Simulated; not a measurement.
## Angle-resolved view of the (211) face of bcc W (12-atom slab)

How far below the vacuum do the levels of the (211) face of bcc W (12-atom slab) lie, and where along the normal do they sit? Spin–orbit coupling is left out of the bands unless a step names it.

Calculated with an electronic-structure code; DFT, PBEsol, plane-wave PAW, default files, scalar-relativistic.

### 1. The starting structure

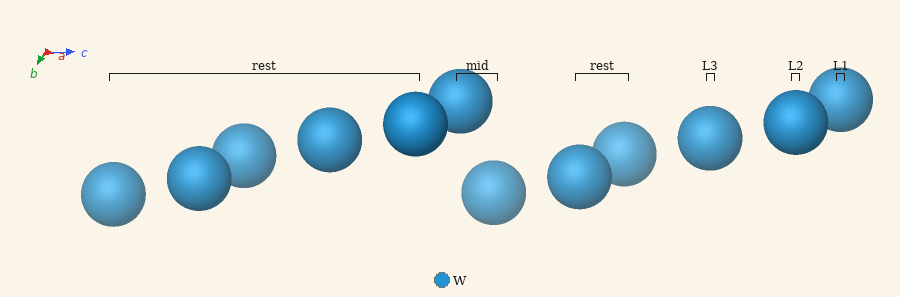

Start, viewed from the side, with the c axis across the page; tungsten blue.

The cell holds 12 atoms: 12 W. Its edges and angles: a = 5.248 Å, b = 7.076 Å, c = 30.212 Å, α = 90.0°, β = 90.0°, γ = 160.7°. It derives from W. How the cell was made: stoichiometric; both faces alike. Regions: L1, 1 atom (1 W); L2, 1 atom (1 W); L3, 1 atom (1 W); mid, 2 atoms (2 W); rest, 7 atoms (7 W). Vacuum lies along c.

Coordinates:

```cif
data_structure
_symmetry_space_group_name_H-M 'P 1'
_symmetry_Int_Tables_number 1
_cell_length_a 5.2480
_cell_length_b 7.0765
_cell_length_c 30.2118
_cell_angle_alpha 90.000
_cell_angle_beta 90.000
_cell_angle_gamma 160.714
_cell_volume 370.58
loop_
_atom_site_label
_atom_site_type_symbol
_atom_site_fract_x
_atom_site_fract_y
_atom_site_fract_z
_atom_site_occupancy
W1 W 0.08333 0.08333 0.73520 1
W2 W 0.75000 0.25000 0.69244 1
W3 W 0.41667 0.41667 0.64967 1
W4 W 0.08333 0.58333 0.60691 1
W5 W 0.75000 0.75000 0.56415 1
W6 W 0.41667 0.91667 0.52138 1
W7 W 0.08333 0.08333 0.47862 1
W8 W 0.75000 0.25000 0.43585 1
W9 W 0.41667 0.41667 0.39309 1
W10 W 0.08333 0.58333 0.35033 1
W11 W 0.75000 0.75000 0.30756 1
W12 W 0.41667 0.91667 0.26480 1
```

### 2. Relaxation

Levels and vacuum steps follow bond lengths, so the atoms are relaxed first. 4 atoms are held to stand for the bulk.

Contents of input.yaml:

```yaml
crystal:
  lattice:
    - [5.2480446539, 0.0, 0.0]
    - [-6.6793295595, 2.3372784635, 0.0]
    - [0.0, 0.0, 30.2117721058]
  atoms:
    - { symbol: W, position: [0.083333333, 0.083333333, 0.735202557] }
    - { symbol: W, position: [0.75, 0.25, 0.692438456] }
    - { symbol: W, position: [0.416666667, 0.416666667, 0.649674354] }
    - { symbol: W, position: [0.083333333, 0.583333333, 0.606910253] }
    - { symbol: W, position: [0.75, 0.75, 0.564146152] }
    - { symbol: W, position: [0.416666667, 0.916666667, 0.521382051] }
    - { symbol: W, position: [0.083333333, 0.083333333, 0.478617949] }
    - { symbol: W, position: [0.75, 0.25, 0.435853848] }
    - { symbol: W, position: [0.416666667, 0.416666667, 0.393089747] }
    - { symbol: W, position: [0.083333333, 0.583333333, 0.350325646] }
    - { symbol: W, position: [0.75, 0.75, 0.307561544] }
    - { symbol: W, position: [0.416666667, 0.916666667, 0.264797443] }
kpoints:
  mp_grid: { grid: [18, 18, 1] }
scf:
  occupations: { method: fermi_dirac, width: 0.05 }
  n_extra_bands: 11
hamiltonian:
  xc: pbesol
  pseudopotentials: { kind: paw }
output:
  forces: true
  write_potential: true
  volumetric_format: []
relax:
  f_tol: 0.03
  max_steps: 45
  constraints: [{ sites: [4, 5, 6, 7] }]
```

Run with:

```sh
> dft run input.yaml --threads 4 --pin off --max-ram 12288MiB --backend cpu --events-out ev --progress --plain --runs-dir out
```

Numbers of over 12 decimals in the logs are rounded to 6 here.

Log:

```text
basis.fft_grid_basis auto: the FFT boxes are laid along the combinations [[1, 1, 0], [-2, -1, 0], [0, 0, 1]] of the cell's own vectors, 2.741, 4.476 and 30.212 Å long. The dense box has 20×30×216 points. Along the cell's own vectors, as sized, it would have 36×48×216, 2.88 times as many. basis.fft_grid_basis: typed keeps the cell's own vectors: state it where this run's energies or levels are differenced outside the  [...]
scf.n_extra_bands = 11 over 84 filled bands (N_el = 168.0): the run solves 95 bands
Engine: dft, aarch64-unknown-linux-gnu
Pseudopotentials: kind: paw
Pseudopotential: W, paw, valence charge 14, recommended cutoff 420 eV (normal), W.paw
Functional definition: PBEsol
  exchange = pbesol_x
  correlation = pbesol_c
Crystal: 12 atoms, lattice volume = 370.582 Å³
Basis set: ecut = 420 eV, 7287 PW (Γ), FFT grids on a1+a2, −2a1−a2, a3, exchange–correlation on 40×60×432 points (8 copies of the dense FFT grid, shifted against one another)
Bands: 95, of which v1, the nominal top of the filled ones, is band 84 counted from 1 (83 counted from 0)
Symmetry: 4 space group operations
Space group: P21/m (ITA 11), of the structure as read, at distance tolerance 7.2e-5 Å
k-points: 100 of 324
Non-local potential: W, projectors of the file, l = 0: 3, l = 1: 2, l = 2: 2, l = 3: 1
PAW form: soft (Blöchl's): semilocal exchange-correlation on the pseudo side does not see the compensation charge
PAW frozen core: W, regenerated for the run's functional, and the local potential with it (the file was generated under x = pbe(κ = 0.804, μ = 0.219515), c = pbe(β = 0.066725))
PAW one-centre angular grid: W, 590 points (default); XC on 64 Gauss nodes
Initial density: superposition of atomic densities (neutral atoms: chi_scale 0, normalization atom), corrected by the library's trained network
Initial wavefunctions: pseudopotential atomic-orbital guess
Functional: x = pbesol(κ = 0.804, μ = 0.123457), c = pbesol(β = 0.046)
SCF iter   1: F=—  HF=-123072.500674 eV  |F-HF|=—  |Δ(HF+E_count)|=         —  Δρ=5.00e-3  dr2=4.44e-1  ethr=1.77e-3  ⟨swp⟩=9.4  Hψ=45996  notcnv=0  defer=1
preconditioner: auto → LDOS  [metal: Δε(μ)=0.007 eV  Ē_g=4.331 eV  σ=0.050 eV  W_gap=0.03  n_scr=74 (ndim 8)  ℏωp=16.4 eV  f_vac=0.426  D(μ)=7.15/eV (n_scr^D=38)  β→1.0]
SCF iter   2: F=—  HF=-123072.489838 eV  |F-HF|=—  |Δ(HF+E_count)|=   1.08e-2  Δρ=2.75e-3  dr2=1.80e-1  ethr=2.64e-4  ⟨swp⟩=3.5  Hψ=15735  notcnv=0  defer=63
SCF iter   3: F=—  HF=-123072.478427 eV  |F-HF|=—  |Δ(HF+E_count)|=   1.14e-2  Δρ=4.59e-4  dr2=2.75e-3  ethr=1.07e-4  ⟨swp⟩=2.1  Hψ=12969  notcnv=0  defer=62
SCF iter   4: F=—  HF=-123072.478315 eV  |F-HF|=—  |Δ(HF+E_count)|=   1.13e-4  Δρ=1.75e-4  dr2=3.60e-4  ethr=1.64e-6  ⟨swp⟩=3.0  Hψ=15053  notcnv=0  defer=61
SCF iter   5: F=—  HF=-123072.478326 eV  |F-HF|=—  |Δ(HF+E_count)|=   1.17e-5  Δρ=4.86e-5  dr2=4.23e-5  ethr=2.14e-7  ⟨swp⟩=2.0  Hψ=12710  notcnv=0  defer=61
SCF iter   6: F=-123072.478329 eV  HF=-123072.478330 eV  |F-HF|=1.38e-6  |Δ(HF+E_count)|=   3.76e-6  Δρ=2.03e-5  dr2=3.61e-6  ethr=1.34e-8  ⟨swp⟩=16.4  Hψ=106748  notcnv=0
SCF 1 converged in 6 iterations: F = -123072.478329 eV  dr2 = 3.61e-6
  greatest PAW one-centre occupation: 1.000 electrons in one spin orbital (limit 2), on the W atom at site 10 (counted from 0), in its partial waves of l = 0
relax step   1: F+E_penalty+E_count = -123072.47832885 eV  Δ(F+E_penalty+E_count) = +0.000e0 eV  max|allowed force component| = 2.284e0 eV/Å  Δτ_max = 0.0000 Å  (6 SCF iters, dr2 threshold 2.25e-5 eV, accepted)
Initial density: handed on by an earlier stage of this run
Initial wavefunctions: those handed on with the density
iter 1 solved again at ethr=9.40e-4 eV; its pass at ethr=3.10e-3 eV (dr2=1.58e0 eV) is discarded
SCF iter   1: F=—  HF=-123073.109998 eV  |F-HF|=—  |Δ(HF+E_count)|=         —  Δρ=1.32e-2  dr2=1.74e0  ethr=9.40e-4  ⟨swp⟩=1.7  Hψ=37375  notcnv=0  defer=34
eigensolver tolerance schedule calibrated: the retry pair's looser diagonalisation under-reported the residual by θ = 0.09 (0.18/decade); ethr = c·dr2/N_el runs at the constant in force after the calibration composes with the one it found (an armed cap, an earlier calibration), c = 3.0e-2
preconditioner: auto → LDOS  [metal: Δε(μ)=0.005 eV  Ē_g=4.448 eV  σ=0.050 eV  W_gap=0.02  n_scr=74 (ndim 8)  ℏωp=16.4 eV  f_vac=0.436  D(μ)=6.67/eV (n_scr^D=38)  β→1.0]
SCF iter   2: F=—  HF=-123073.094001 eV  |F-HF|=—  |Δ(HF+E_count)|=   1.60e-2  Δρ=7.96e-3  dr2=1.02e0  ethr=3.14e-4  ⟨swp⟩=5.0  Hψ=23452  notcnv=0  defer=69
SCF iter   3: F=—  HF=-123072.931577 eV  |F-HF|=—  |Δ(HF+E_count)|=   1.62e-1  Δρ=1.72e-3  dr2=2.70e-2  ethr=1.85e-4  ⟨swp⟩=3.8  Hψ=21141  notcnv=0  defer=80
SCF iter   4: F=—  HF=-123072.926865 eV  |F-HF|=—  |Δ(HF+E_count)|=   4.71e-3  Δρ=4.01e-4  dr2=7.17e-4  ethr=4.86e-6  ⟨swp⟩=3.0  Hψ=20462  notcnv=0  defer=84
SCF iter   5: F=—  HF=-123072.927185 eV  |F-HF|=—  |Δ(HF+E_count)|=   3.20e-4  Δρ=1.43e-4  dr2=1.50e-4  ethr=1.29e-7  ⟨swp⟩=3.0  Hψ=20218  notcnv=0  defer=84
SCF iter   6: F=-123072.927215 eV  HF=-123072.927221 eV  |F-HF|=5.78e-6  |Δ(HF+E_count)|=   3.61e-5  Δρ=5.09e-5  dr2=2.10e-5  ethr=1.80e-8  ⟨swp⟩=13.8  Hψ=102746  notcnv=0
SCF 2 converged in 6 iterations: F = -123072.927215 eV  dr2 = 2.10e-5
  greatest PAW one-centre occupation: 1.000 electrons in one spin orbital (limit 2), on the W atom at site 7 (counted from 0), in its partial waves of l = 0
relax step   2: F+E_penalty+E_count = -123072.92721536 eV  Δ(F+E_penalty+E_count) = -4.489e-1 eV  max|allowed force component| = 8.139e-1 eV/Å  Δτ_max = 0.1949 Å  (6 SCF iters, dr2 threshold 1.00e-4 eV, accepted)
iter 1 solved again at ethr=1.51e-3 eV; its pass at ethr=3.10e-3 eV (dr2=2.54e0 eV) is discarded
SCF iter   1: F=—  HF=-123073.094916 eV  |F-HF|=—  |Δ(HF+E_count)|=         —  Δρ=8.73e-3  dr2=2.57e0  ethr=1.51e-3  ⟨swp⟩=1.3  Hψ=31869  notcnv=0  defer=59
preconditioner: auto → LDOS  [metal: Δε(μ)=0.004 eV  Ē_g=4.473 eV  σ=0.050 eV  W_gap=0.02  n_scr=74 (ndim 8)  ℏωp=16.4 eV  f_vac=0.439  D(μ)=7.09/eV (n_scr^D=38)  β→1.0]
SCF iter   2: F=—  HF=-123073.035360 eV  |F-HF|=—  |Δ(HF+E_count)|=   5.96e-2  Δρ=3.96e-3  dr2=3.53e-1  ethr=1.51e-3  ⟨swp⟩=3.1  Hψ=12158  notcnv=0  defer=59
SCF iter   3: F=—  HF=-123073.012054 eV  |F-HF|=—  |Δ(HF+E_count)|=   2.33e-2  Δρ=1.56e-3  dr2=5.41e-2  ethr=2.10e-4  ⟨swp⟩=2.9  Hψ=15642  notcnv=0  defer=90
SCF iter   4: F=—  HF=-123073.007769 eV  |F-HF|=—  |Δ(HF+E_count)|=   4.28e-3  Δρ=2.19e-4  dr2=6.63e-4  ethr=3.22e-5  ⟨swp⟩=2.3  Hψ=13476  notcnv=0  defer=90
SCF iter   5: F=—  HF=-123073.007471 eV  |F-HF|=—  |Δ(HF+E_count)|=   2.99e-4  Δρ=1.21e-4  dr2=2.20e-4  ethr=3.95e-7  ⟨swp⟩=3.0  Hψ=17030  notcnv=0  defer=90
SCF iter   6: F=-123073.007447 eV  HF=-123073.007459 eV  |F-HF|=1.24e-5  |Δ(HF+E_count)|=   1.15e-5  Δρ=3.58e-5  dr2=1.96e-5  ethr=2.46e-8  ⟨swp⟩=14.3  Hψ=102847  notcnv=0
SCF 3 converged in 6 iterations: F = -123073.007447 eV  dr2 = 1.96e-5
relax step   3: F+E_penalty+E_count = -123073.00744678 eV  Δ(F+E_penalty+E_count) = -8.023e-2 eV  max|allowed force component| = 1.861e-1 eV/Å  Δτ_max = 0.0988 Å  (6 SCF iters, dr2 threshold 4.14e-5 eV, accepted)
iter 1 solved again at ethr=1.34e-4 eV; its pass at ethr=3.10e-3 eV (dr2=2.26e-1 eV) is discarded
SCF iter   1: F=—  HF=-123073.029100 eV  |F-HF|=—  |Δ(HF+E_count)|=         —  Δρ=4.01e-3  dr2=2.37e-1  ethr=1.34e-4  ⟨swp⟩=2.3  Hψ=29315  notcnv=0  defer=98
preconditioner: auto → LDOS  [metal: Δε(μ)=0.009 eV  Ē_g=4.435 eV  σ=0.050 eV  W_gap=0.04  n_scr=74 (ndim 8)  ℏωp=16.4 eV  f_vac=0.436  D(μ)=7.09/eV (n_scr^D=38)  β→1.0]
SCF iter   2: F=—  HF=-123073.020871 eV  |F-HF|=—  |Δ(HF+E_count)|=   8.23e-3  Δρ=1.40e-3  dr2=3.44e-2  ethr=1.34e-4  ⟨swp⟩=2.5  Hψ=12534  notcnv=0  defer=98
SCF iter   3: F=—  HF=-123073.018649 eV  |F-HF|=—  |Δ(HF+E_count)|=   2.22e-3  Δρ=6.69e-4  dr2=9.73e-3  ethr=2.05e-5  ⟨swp⟩=2.5  Hψ=13195  notcnv=0  defer=98
SCF iter   4: F=—  HF=-123073.018004 eV  |F-HF|=—  |Δ(HF+E_count)|=   6.45e-4  Δρ=1.16e-4  dr2=1.04e-4  ethr=5.79e-6  ⟨swp⟩=2.5  Hψ=12958  notcnv=0  defer=98
SCF iter   5: F=—  HF=-123073.017919 eV  |F-HF|=—  |Δ(HF+E_count)|=   8.51e-5  Δρ=5.91e-5  dr2=6.13e-5  ethr=6.20e-8  ⟨swp⟩=3.0  Hψ=16566  notcnv=0  defer=98
SCF iter   6: F=—  HF=-123073.017919 eV  |F-HF|=—  |Δ(HF+E_count)|=   7.26e-7  Δρ=1.72e-5  dr2=5.62e-6  ethr=3.65e-8  ⟨swp⟩=2.0  Hψ=11208  notcnv=0  defer=98
SCF iter   7: F=-123073.017918 eV  HF=-123073.017919 eV  |F-HF|=1.61e-7  |Δ(HF+E_count)|=   2.01e-8  Δρ=4.99e-6  dr2=2.76e-7  ethr=1.29e-9  ⟨swp⟩=14.8  Hψ=90679  notcnv=0
SCF 4 converged in 7 iterations: F = -123073.017918 eV  dr2 = 2.76e-7
relax step   4: F+E_penalty+E_count = -123073.01791837 eV  Δ(F+E_penalty+E_count) = -1.047e-2 eV  max|allowed force component| = 1.177e-1 eV/Å  Δτ_max = 0.0497 Å  (7 SCF iters, dr2 threshold 2.16e-6 eV, accepted)
SCF iter   1: F=—  HF=-123073.020695 eV  |F-HF|=—  |Δ(HF+E_count)|=         —  Δρ=7.15e-4  dr2=1.72e-3  ethr=4.90e-5  ⟨swp⟩=2.7  Hψ=16571  notcnv=0  defer=89
preconditioner: auto → LDOS  [metal: Δε(μ)=0.003 eV  Ē_g=4.439 eV  σ=0.050 eV  W_gap=0.02  n_scr=74 (ndim 8)  ℏωp=16.4 eV  f_vac=0.436  D(μ)=7.13/eV (n_scr^D=38)  β→1.0]
SCF iter   2: F=—  HF=-123073.020523 eV  |F-HF|=—  |Δ(HF+E_count)|=   1.71e-4  Δρ=2.17e-4  dr2=3.99e-4  ethr=1.03e-6  ⟨swp⟩=3.5  Hψ=21932  notcnv=0  defer=89
SCF iter   3: F=—  HF=-123073.020463 eV  |F-HF|=—  |Δ(HF+E_count)|=   6.05e-5  Δρ=8.13e-5  dr2=6.97e-5  ethr=2.37e-7  ⟨swp⟩=2.4  Hψ=16703  notcnv=0  defer=89
SCF iter   4: F=—  HF=-123073.020399 eV  |F-HF|=—  |Δ(HF+E_count)|=   6.39e-5  Δρ=1.54e-5  dr2=1.52e-6  ethr=4.15e-8  ⟨swp⟩=3.7  Hψ=19698  notcnv=0  defer=89
SCF iter   5: F=-123073.020399 eV  HF=-123073.020399 eV  |F-HF|=2.64e-8  |Δ(HF+E_count)|=   2.12e-7  Δρ=3.19e-6  dr2=6.24e-8  ethr=5.95e-11  ⟨swp⟩=11.7  Hψ=89366  notcnv=0
SCF 5 converged in 5 iterations: F = -123073.020399 eV  dr2 = 6.24e-8
relax step   5: F+E_penalty+E_count = -123073.02039883 eV  Δ(F+E_penalty+E_count) = -2.480e-3 eV  max|allowed force component| = 1.720e-2 eV/Å  Δτ_max = 0.0114 Å  (5 SCF iters, accepted)
NSCF: frozen V_eff on 100 k-points
the band table was solved once a step of the walk had ended and its energy, with any forces and stress, was formed, with the checks that follow a solve (47459 applications of the Hamiltonian). They found nothing against the state; the energy, forces and stress were not computed again (output.eigenvalues in the input reference)
WARN: The output density's exchange-correlation potential varies sharply where the density is thin. Do not read a vacuum level from v_tot or v_xc, or from such a field of the output density. On a cell that repeats whose density bears no net charge and no dipole along the vacuum's axis use v_es (v_loc + v_h of the components); under efield.dipole_correction with no amplitude use v_es + v_field, which holds any externa [...]
SCF converged after 5 iterations
Free energy (F): -123073.020399 eV
Harris-Foulkes:  -123073.020399 eV  (|F-HF|=2.64e-8)
Internal energy: -123072.962484 eV  (E = F + TS)
E sigma→0 (E₀):  -123072.991441 eV
Entropy (-TS):   -0.057915 eV (-4.826 meV/atom)
Fermi energy:    9.405694 eV
--- Per-component energies (eV) ---
  E_band       = -3174.921170
  E_kinetic    = 5394.708691
  E_local      = -261392.603887  (includes V_loc(G=0)·N_el)
  E_nonlocal   = 43.504109
  E_hartree    = 128580.172732
  E_xc         = -3175.759973
  E_vxc        = -2854.725176  (∫ρ·V_xc dr)
  E_paw        = -101233.563461  (= ΣΔE_a)
  E_vpaw       = -1526.119242  (= ΣTr[D̂ρ^β])
  E_aug_tail   = -0.000750  (compensation charges beyond the density's cutoff)
  E_ewald      = 108707.918550
  E_core_change = 2.661506  (= ΣΔE_core)
  E_smearing   = -0.057915  (= −TS)
  E_closure    = -0.000000  (closes the sum)
  Σ components = -123073.020399   (vs F -123073.020399, Δ=0.00e0)
--- Forces (eV/Å), atoms counted from 1 ---
  atom   1  W     -0.00141269     0.00230692    -0.00186487
  atom   2  W     -0.00233496     0.00381298     0.00542231
  atom   3  W      0.00475531    -0.00776539    -0.00884051
  atom   4  W     -0.00429840     0.00701926     0.01720047
  atom   5  W      0.02725098    -0.04450067    -0.42995636
  atom   6  W     -0.07584748     0.12385842    -0.04305169
  atom   7  W      0.07584748    -0.12385842     0.04305169
  atom   8  W     -0.02725098     0.04450067     0.42995636
  atom   9  W      0.00429840    -0.00701926    -0.01720047
  atom  10  W     -0.00475531     0.00776539     0.00884051
  atom  11  W      0.00233496    -0.00381298    -0.00542231
  atom  12  W      0.00141269    -0.00230692     0.00186487
  max |Σ_I F_I| component: 6.94e-18 eV/Å
--- Band table (eV; the first three rows and the last of 100) ---
  k-point 0: bands = [... 80 lower, 8.2902, 8.4308, 8.5123, 8.6041, 9.0656, 9.2943, 9.7599, 10.5137, ... 7 higher]
  k-point 1: bands = [... 80 lower, 8.2918, 8.4423, 8.5034, 8.6619, 9.0448, 9.1012, 9.7476, 10.0563, ... 7 higher]
  k-point 2: bands = [... 80 lower, 8.2676, 8.2867, 8.5778, 8.7507, 8.8727, 9.1490, 9.5672, 9.6930, ... 7 higher]
  k-point 99: bands = [... 80 lower, 8.7147, 8.7147, 9.5923, 9.5923, 10.7209, 10.7209, 10.7527, 10.7527, ... 7 higher]
--- Relaxed structure (5 steps of the walk, 5 accepted, 0 SCFs on fresh bases) ---
  F+E_penalty+E_count = -123073.02039883 eV   max|allowed force component| = 1.720e-2 eV/Å
  atoms:
    - { symbol: W, position: [0.112150, 0.112150, 0.728686] }
    - { symbol: W, position: [0.757872, 0.257872, 0.692704] }
    - { symbol: W, position: [0.408802, 0.408802, 0.649519] }
    - { symbol: W, position: [0.078114, 0.578114, 0.607196] }
    - { symbol: W, position: [0.75, 0.75, 0.564146] }
    - { symbol: W, position: [0.416667, 0.916667, 0.521382] }
    - { symbol: W, position: [0.083333, 0.083333, 0.478618] }
    - { symbol: W, position: [0.75, 0.25, 0.435854] }
    - { symbol: W, position: [0.421886, 0.421886, 0.392804] }
    - { symbol: W, position: [0.091198, 0.591198, 0.350481] }
    - { symbol: W, position: [0.742128, 0.742128, 0.307296] }
    - { symbol: W, position: [0.387850, 0.887850, 0.271314] }
```

Wall time 5 min (4 threads of Arm Neoverse V1, shared host); peak memory 2.5 GiB.

The steps of the relaxation:

| step | energy less that of the first step (eV) | largest force component (eV/Å) |
| --- | --- | --- |
| 1 | 0.0000 | 2.2842 |
| 2 | -0.4489 | 0.8139 |
| 3 | -0.5291 | 0.1861 |
| 4 | -0.5396 | 0.1177 |
| 5 | -0.5421 | 0.0172 |

Forces are held to the 4 operations that the run works with; a distortion that breaks them can't arise in this run.

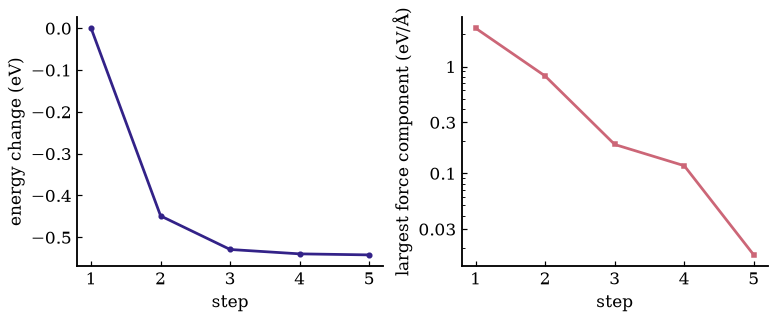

Energy and largest force along the relaxation.

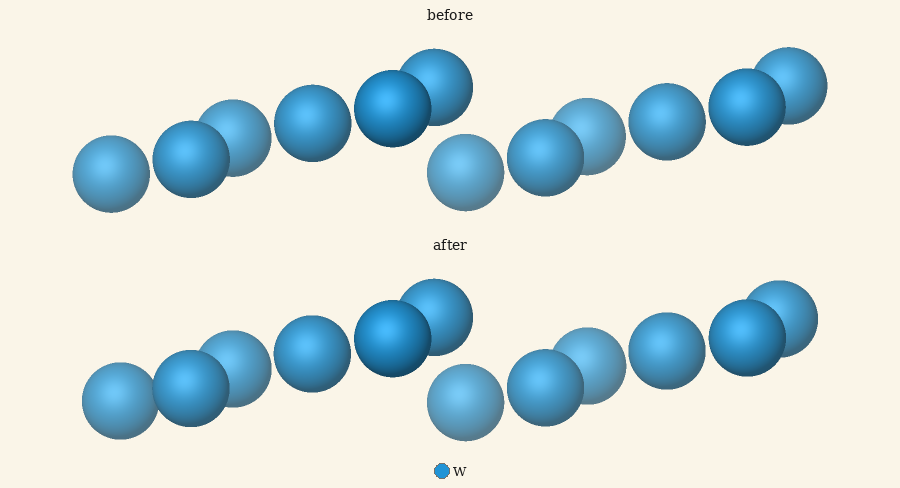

Before and after, at one scale.

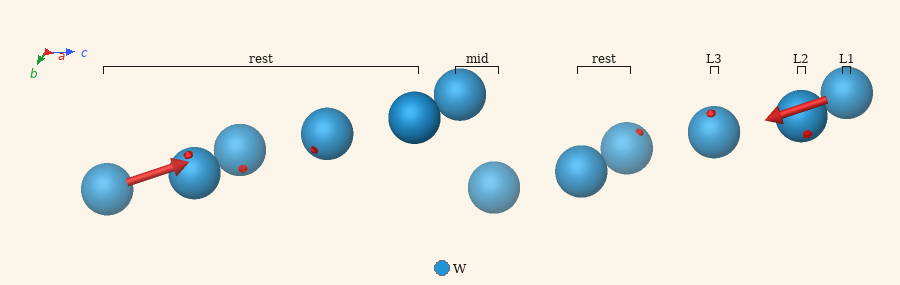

Displacements in the relaxation, exaggerated; the longest in the cell stands for 0.21 Å.

The atoms that moved most (Å):

| atom | dx | dy | dz | length |
| --- | --- | --- | --- | --- |
| W1 | -0.041 | 0.067 | -0.197 | 0.212 |
| W12 | 0.041 | -0.067 | 0.197 | 0.212 |
| W11 | 0.011 | -0.018 | -0.008 | 0.023 |
| W2 | -0.011 | 0.018 | 0.008 | 0.023 |
| W3 | 0.011 | -0.018 | -0.005 | 0.022 |
| W10 | -0.011 | 0.018 | 0.005 | 0.022 |
| W9 | -0.007 | 0.012 | -0.009 | 0.017 |
| W4 | 0.007 | -0.012 | 0.009 | 0.017 |

This step gave:

- free energy: -123073.0204 eV
- energy at zero smearing: -123072.9914 eV
- smearing term TS: 0.05791 eV
- Fermi energy: 9.406 eV
- symmetry operations: 4
- work function, upper face: 4.414 eV
- work function, lower face: 4.414 eV

The relaxation ends 45 meV an atom lower, with a largest force component of 0.017 eV/Å on the free atoms.

(Part 1 of 3 ends here.)

[Logs are printed without paths, hosts, clocks, repeated set-up lines and the standing remarks that a program may print on its own settings, such as how far it seeks lower states.]

[Hosts, paths, dates, database ids (printed as entryN), source tags and the programs' standing remarks are cut or masked in the printed files.]

[Maps of the electrostatic potential energy from the program leave out the sawtooth potential of an applied field or a dipole correction, so their vacuum need not be flat; work functions include it.]
